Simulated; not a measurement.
## Geometry relaxation of CdSe (part 1 of 2)

System: CdSe (P6₃mc, 4 atoms in the cell).
Method: DFT r2SCAN, scalar-relativistic, plane waves, PAW, no spin polarisation.

The structure was made by swapping elements on the sites of another compound; it need not be a known phase. It belongs to a series of runs on one base structure; here: S -> Se, Zn -> Cd on all its sites, cell and atoms relaxed. Figures and captions count atoms from 1; the log counts them from 0 in places.

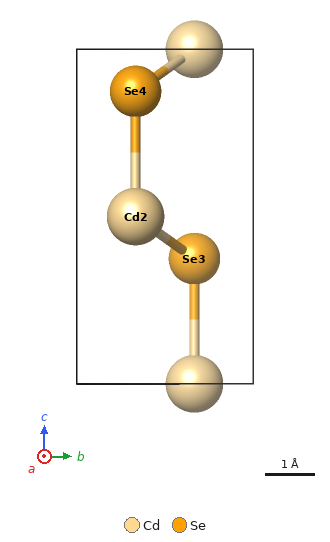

**Figure 1.** The input geometry (ball-and-stick view of the cell of the calculation, along the a axis; atoms are numbered from 1 in the order of the input).

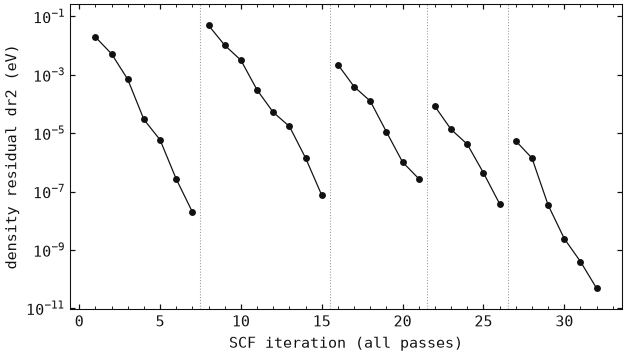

**Figure 2.** Convergence of the self-consistent field: density residual dr2 against the SCF iteration. The dotted lines part the SCF passes of the relaxation: geometry steps, rejected trials and re-solves on a re-selected basis. The 5 passes take 5 to 8 iterations each, 32 in all.

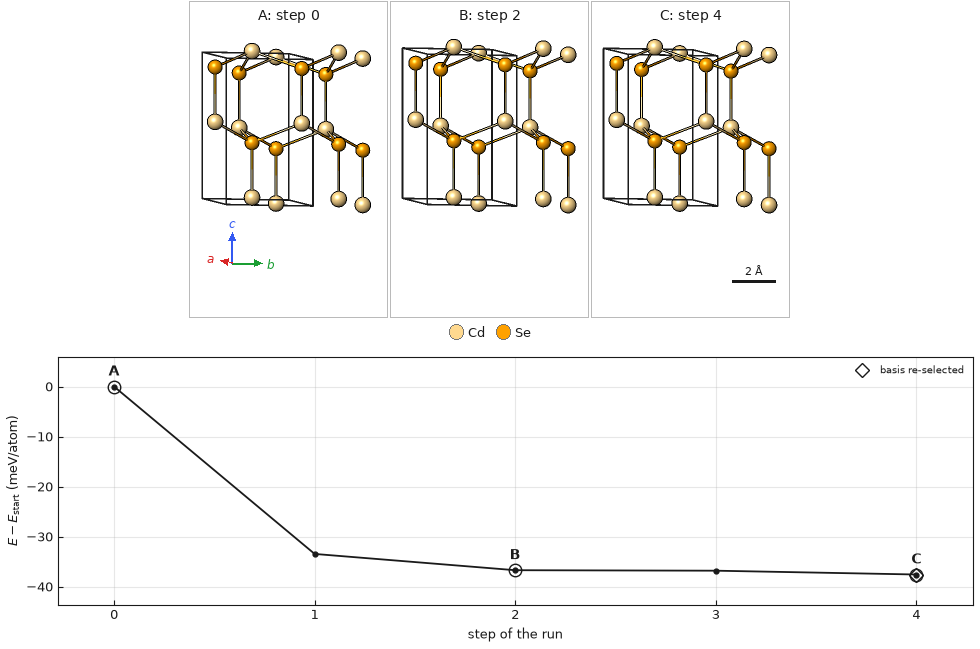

**Figure 3.** Frames of the relaxation (ball-and-stick view of the cell of the calculation, repeated 2 × 2 × 1, seen at an oblique angle) above the curves, on which the letters mark them (the first geometry is step 0 here and step 1 in the log).

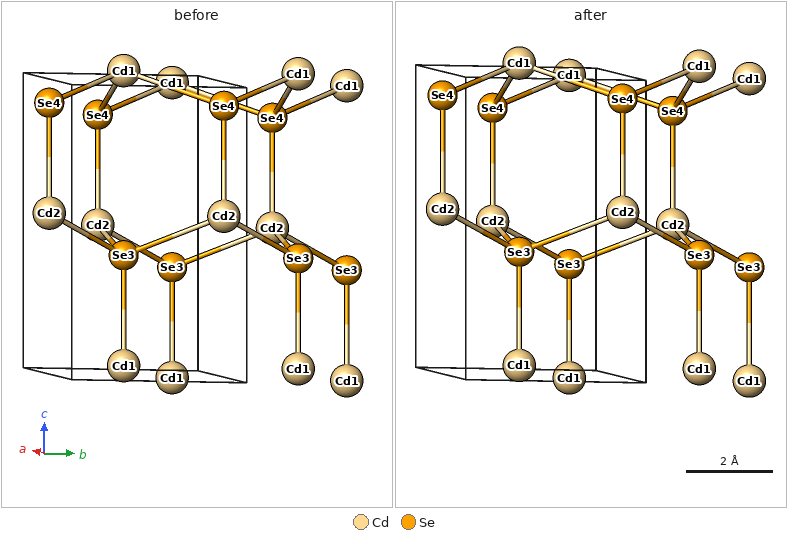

**Figure 4.** Before (left) and after (right) the relaxation, at one scale (ball-and-stick view of the cell of the calculation, repeated 2 × 2 × 1, seen at an oblique angle). The energy falls by 36.8 meV per atom in 3 geometry steps. Largest force component: 0.0079 eV/Å at the start, 0.0017 eV/Å at the end. Pressure: 5.43 GPa at the start and 0.03 GPa at the end. The largest moves relative to the cell, 0.005 Å, are those of Cd1, Cd2, Se3 and Se4. By element the largest moves are Se 0.005 Å, Cd 0.005 Å. Cell: a = b 4.208 → 4.340 Å (+3.1 %), c 6.904 → 7.076 Å (+2.5 %). Volume +9.0 %. Among the contacts that change: Cd1–Se3 2.584 → 2.660 Å, Cd1–Se4 2.580 → 2.655 Å. The space group stays P6_3mc (No. 186). A last SCF at the same geometry on a re-selected plane-wave basis shifts the energy by −0.8 meV per atom. (Atoms are counted from 1 in the order of the input.)

The input that produced these results follows, with the program's output.

## Input
```yaml
crystal:
  lattice:
    - [4.2081175224, 0.0, 0.0]
    - [-2.1040587612, 3.6443366765, 0.0]
    - [0.0, 0.0, 6.9036479182]
  atoms:
    - { symbol: Cd, position: [0.3333333333, 0.6666666667, 0.0003440772] }
    - { symbol: Cd, position: [0.6666666667, 0.3333333333, 0.5003440772] }
    - { symbol: Se, position: [0.3333333333, 0.6666666667, 0.3746559228] }
    - { symbol: Se, position: [0.6666666667, 0.3333333333, 0.8746559228] }
basis:
  ecutwfc: 500
kpoints:
  mp_grid: { grid: [6, 6, 4] }
hamiltonian:
  xc: r2scan
scf:
  occupations: { method: gaussian, width: 0.02 }
output:
  forces: true
  stress: true
  eigenvalues: true
relax:
  adjacent_minimum: "off"
  f_tol: 0.01
  max_steps: 60
  cell: { stress_tol: 0.1 }
```

Launch command:
```bash
dft run input.yaml --threads 1 --pin off --max-ram 2560MiB --backend cpu --events-out ev --progress --plain --runs-dir out
```

## What the program printed
```
Engine: dft, x86_64-unknown-linux-gnu
Pseudopotentials: kind: paw
Pseudopotential: Cd, paw, valence charge 20, recommended cutoff 500 eV (meta_gga), Cd.paw
Pseudopotential: Se, paw, valence charge 16, recommended cutoff 500 eV (meta_gga), Se.paw
Functional definition: r2SCAN
  parameter k0 = 0.174
  parameter k1 = 0.065
  parameter a1 = 4.9479
  exchange = r2scan_x(k0 = k0, k1 = k1, a1 = a1)
  correlation = r2scan_c
Crystal: 4 atoms, lattice volume = 105.873 Å³
Basis set: ecut = 500 eV, 2743 PW (Γ), exchange–correlation on 128×128×216 points (64 copies of the dense FFT grid, shifted against one another)
Bands: 44, of which v1, the nominal top of the filled ones, is band 36 counted from 1 (35 counted from 0)
Symmetry: 12 space group operations
Space group: P63mc (ITA 186), of the structure as read, at distance tolerance 4.7e-5 Å
k-points: 21 of 144 (time reversal used)
Non-local potential: Cd, projectors of the file, l = 0: 3, l = 1: 2, l = 2: 2, l = 3: 1
Non-local potential: Se, projectors of the file, l = 0: 2, l = 1: 2, l = 2: 3, l = 3: 1
PAW form: soft (Blöchl's): semilocal exchange-correlation on the pseudo side does not see the compensation charge
PAW frozen core: Cd, regenerated for the run's functional (the file was generated under x = pbe(κ = 0.804, μ = 0.2195149727645171), c = pbe(β = 0.06672455060314922))
PAW frozen core: Se, regenerated for the run's functional (the file was generated under x = pbe(κ = 0.804, μ = 0.2195149727645171), c = pbe(β = 0.06672455060314922))
PAW one-centre angular grid: Cd, 590 points (default); XC on 160 Gauss nodes
PAW one-centre angular grid: Se, 590 points (default); XC on 160 Gauss nodes
Initial density: superposition of atomic densities (neutral atoms: chi_scale 0, normalization atom), corrected by the library's trained network
Initial wavefunctions: pseudopotential atomic-orbital guess
Functional: x = r2scan, c = r2scan; τ floored in thin density (d = 2e-4 eV/Å³)
SCF iter   1: F=—  HF=-27495.497641 eV  |F-HF|=—  |Δ(HF+E_count)|=         —  Δρ=5.48e-3  dr2=1.98e-2  dr2_τ=3.27e-2  ethr=1.77e-3  ⟨swp⟩=6.5  Hψ=3464  notcnv=0
preconditioner: auto → Resta (q_TF=auto, 2.558 Å⁻¹)  ε∞=3.7  [insulator: Δε(μ)=1.295 eV  Ē_g=13.145 eV  σ=0.020 eV  W_gap=1.00  n_scr=34 (ndim 8)  ℏωp=21.7 eV  f_vac=0.184  D(μ)=0.00/eV (n_scr^D=0)  ε∞_Penn≈3.7]
SCF iter   2: F=—  HF=-27495.518342 eV  |F-HF|=—  |Δ(HF+E_count)|=   2.07e-2  Δρ=3.06e-3  dr2=5.24e-3  dr2_τ=9.61e-4  ethr=2.75e-5  ⟨swp⟩=2.7  Hψ=1818  notcnv=0  defer=65
SCF iter   3: F=—  HF=-27495.520233 eV  |F-HF|=—  |Δ(HF+E_count)|=   1.89e-3  Δρ=9.39e-4  dr2=7.01e-4  dr2_τ=5.46e-5  ethr=7.28e-6  ⟨swp⟩=2.0  Hψ=1096  notcnv=0  defer=65
SCF iter   4: F=—  HF=-27495.520501 eV  |F-HF|=—  |Δ(HF+E_count)|=   2.69e-4  Δρ=1.85e-4  dr2=2.95e-5  dr2_τ=2.42e-6  ethr=9.73e-7  ⟨swp⟩=2.6  Hψ=1614  notcnv=0  defer=65
SCF iter   5: F=—  HF=-27495.520545 eV  |F-HF|=—  |Δ(HF+E_count)|=   4.37e-5  Δρ=6.51e-5  dr2=5.90e-6  dr2_τ=1.48e-7  ethr=4.10e-8  ⟨swp⟩=2.0  Hψ=1447  notcnv=0  defer=65
SCF iter   6: F=—  HF=-27495.520548 eV  |F-HF|=—  |Δ(HF+E_count)|=   3.25e-6  Δρ=1.77e-5  dr2=2.68e-7  dr2_τ=8.97e-9  ethr=8.19e-9  ⟨swp⟩=2.0  Hψ=1237  notcnv=0  defer=65
SCF iter   7: F=-27495.520549 eV  HF=-27495.520549 eV  |F-HF|=1.02e-8  |Δ(HF+E_count)|=   1.38e-7  Δρ=4.29e-6  dr2=1.99e-8  dr2_τ=7.21e-10  ethr=1.39e-10  ⟨swp⟩=8.7  Hψ=4233  notcnv=0
SCF 1 converged in 7 iterations: F = -27495.520549 eV  dr2 = 1.99e-8
  greatest PAW one-centre occupation: 1.001 electrons in one spin orbital (limit 2), on the Cd atom at site 1 (counted from 0), in its partial waves of l = 1
relax step   1: F+E_penalty+E_count = -27495.52054858 eV  Δ(F+E_penalty+E_count) = +0.000e0 eV  max|allowed force component| = 7.896e-3 eV/Å  Δτ_max = 0.0000 Å  P = +5.426 GPa  Ω = 105.873 Å³  (7 SCF iters, dr2 threshold 1.00e-7 eV, accepted)
Crystal: 4 atoms, lattice volume = 118.486 Å³
Basis set: ecut = 500 eV, 2997 PW (Γ), exchange–correlation on 128×128×216 points (64 copies of the dense FFT grid, shifted against one another)
Initial density: handed on by an earlier stage of this run
Initial wavefunctions: those handed on with the density
iter 1 solved again at ethr=6.88e-5 eV; its pass at ethr=3.10e-3 eV (dr2=4.95e-2 eV) is discarded
SCF iter   1: F=—  HF=-27495.049901 eV  |F-HF|=—  |Δ(HF+E_count)|=         —  Δρ=5.68e-3  dr2=4.95e-2  dr2_τ=7.05e-1  ethr=6.88e-5  ⟨swp⟩=2.6  Hψ=5069  notcnv=0
preconditioner: auto → Resta (q_TF=auto, 2.511 Å⁻¹)  ε∞=3.7  [insulator: Δε(μ)=1.180 eV  Ē_g=12.467 eV  σ=0.020 eV  W_gap=1.00  n_scr=34 (ndim 8)  ℏωp=20.5 eV  f_vac=0.227  D(μ)=0.00/eV (n_scr^D=0)  ε∞_Penn≈3.7]
SCF iter   2: F=—  HF=-27495.657100 eV  |F-HF|=—  |Δ(HF+E_count)|=   6.07e-1  Δρ=2.66e-3  dr2=1.03e-2  dr2_τ=8.09e-4  ethr=6.88e-5  ⟨swp⟩=3.2  Hψ=2022  notcnv=0
SCF iter   3: F=—  HF=-27495.654673 eV  |F-HF|=—  |Δ(HF+E_count)|=   2.43e-3  Δρ=1.43e-3  dr2=3.17e-3  dr2_τ=7.39e-5  ethr=1.43e-5  ⟨swp⟩=2.0  Hψ=1460  notcnv=0  defer=9
SCF iter   4: F=—  HF=-27495.654347 eV  |F-HF|=—  |Δ(HF+E_count)|=   3.26e-4  Δρ=3.62e-4  dr2=3.03e-4  dr2_τ=8.12e-6  ethr=4.40e-6  ⟨swp⟩=2.7  Hψ=1577  notcnv=0  defer=9
SCF iter   5: F=—  HF=-27495.654369 eV  |F-HF|=—  |Δ(HF+E_count)|=   2.27e-5  Δρ=2.03e-4  dr2=5.19e-5  dr2_τ=2.97e-6  ethr=4.20e-7  ⟨swp⟩=2.0  Hψ=1503  notcnv=0  defer=9
SCF iter   6: F=—  HF=-27495.654379 eV  |F-HF|=—  |Δ(HF+E_count)|=   9.72e-6  Δρ=1.37e-4  dr2=1.71e-5  dr2_τ=2.79e-7  ethr=7.21e-8  ⟨swp⟩=2.0  Hψ=1503  notcnv=0  defer=9
SCF iter   7: F=—  HF=-27495.654384 eV  |F-HF|=—  |Δ(HF+E_count)|=   4.54e-6  Δρ=3.29e-5  dr2=1.41e-6  dr2_τ=2.38e-8  ethr=2.37e-8  ⟨swp⟩=3.0  Hψ=1746  notcnv=0  defer=9
SCF iter   8: F=-27495.654384 eV  HF=-27495.654384 eV  |F-HF|=2.99e-8  |Δ(HF+E_count)|=   2.27e-7  Δρ=7.73e-6  dr2=7.47e-8  dr2_τ=7.17e-10  ethr=5.56e-10  ⟨swp⟩=5.9  Hψ=3949  notcnv=0
SCF 2 converged in 8 iterations: F = -27495.654384 eV  dr2 = 7.47e-8
relax step   2: F+E_penalty+E_count = -27495.65438387 eV  Δ(F+E_penalty+E_count) = -1.338e-1 eV  max|allowed force component| = 1.131e-2 eV/Å  Δτ_max = 0.0023 Å  P = -1.279 GPa  Ω = 118.486 Å³  energy of the carried Pulay correction = -3.100e-3 eV  (8 SCF iters, dr2 threshold 4.00e-7 eV, accepted)
Crystal: 4 atoms, lattice volume = 115.861 Å³
Basis set: ecut = 500 eV, 2875 PW (Γ), exchange–correlation on 128×128×216 points (64 copies of the dense FFT grid, shifted against one another)
iter 1 solved again at ethr=3.12e-6 eV; its pass at ethr=3.10e-3 eV (dr2=2.25e-3 eV) is discarded
SCF iter   1: F=—  HF=-27495.633667 eV  |F-HF|=—  |Δ(HF+E_count)|=         —  Δρ=1.15e-3  dr2=2.23e-3  dr2_τ=2.77e-2  ethr=3.12e-6  ⟨swp⟩=2.5  Hψ=4682  notcnv=0
preconditioner: auto → Resta (q_TF=auto, 2.520 Å⁻¹)  ε∞=3.7  [insulator: Δε(μ)=1.043 eV  Ē_g=12.700 eV  σ=0.020 eV  W_gap=1.00  n_scr=34 (ndim 8)  ℏωp=20.7 eV  f_vac=0.209  D(μ)=0.00/eV (n_scr^D=0)  ε∞_Penn≈3.7]
SCF iter   2: F=—  HF=-27495.667482 eV  |F-HF|=—  |Δ(HF+E_count)|=   3.38e-2  Δρ=5.47e-4  dr2=3.93e-4  dr2_τ=4.05e-5  ethr=3.10e-6  ⟨swp⟩=3.0  Hψ=1979  notcnv=0
SCF iter   3: F=—  HF=-27495.667403 eV  |F-HF|=—  |Δ(HF+E_count)|=   7.88e-5  Δρ=3.13e-4  dr2=1.26e-4  dr2_τ=4.42e-6  ethr=5.46e-7  ⟨swp⟩=2.1  Hψ=1639  notcnv=0
SCF iter   4: F=—  HF=-27495.667399 eV  |F-HF|=—  |Δ(HF+E_count)|=   3.90e-6  Δρ=6.92e-5  dr2=1.11e-5  dr2_τ=2.75e-7  ethr=1.76e-7  ⟨swp⟩=2.0  Hψ=1080  notcnv=0
SCF iter   5: F=—  HF=-27495.667400 eV  |F-HF|=—  |Δ(HF+E_count)|=   6.57e-7  Δρ=3.09e-5  dr2=1.02e-6  dr2_τ=5.66e-8  ethr=1.55e-8  ⟨swp⟩=2.0  Hψ=1512  notcnv=0
SCF iter   6: F=-27495.667400 eV  HF=-27495.667400 eV  |F-HF|=4.55e-8  |Δ(HF+E_count)|=   5.18e-7  Δρ=1.80e-5  dr2=2.75e-7  dr2_τ=3.94e-9  ethr=5.56e-10  ⟨swp⟩=5.0  Hψ=3764  notcnv=0
SCF 3 converged in 6 iterations: F = -27495.667400 eV  dr2 = 2.75e-7
relax step   3: F+E_penalty+E_count = -27495.66740037 eV  Δ(F+E_penalty+E_count) = -1.302e-2 eV  max|allowed force component| = 5.094e-3 eV/Å  Δτ_max = 0.0023 Å  P = -0.195 GPa  Ω = 115.861 Å³  energy of the carried Pulay correction = -2.484e-3 eV  (6 SCF iters, dr2 threshold 4.00e-7 eV, accepted)
Crystal: 4 atoms, lattice volume = 115.400 Å³
iter 1 solved again at ethr=1.32e-7 eV; its pass at ethr=3.10e-3 eV (dr2=9.47e-5 eV) is discarded
```

The r2SCAN cell relaxation behind this (4 atoms in its input) took 3.2 min (wall time) on one thread of Intel Xeon at 2.5 GHz (Skylake/Cascade Lake), with a peak memory of 0.63 GiB. The host was shared with other jobs. The program was a development build.
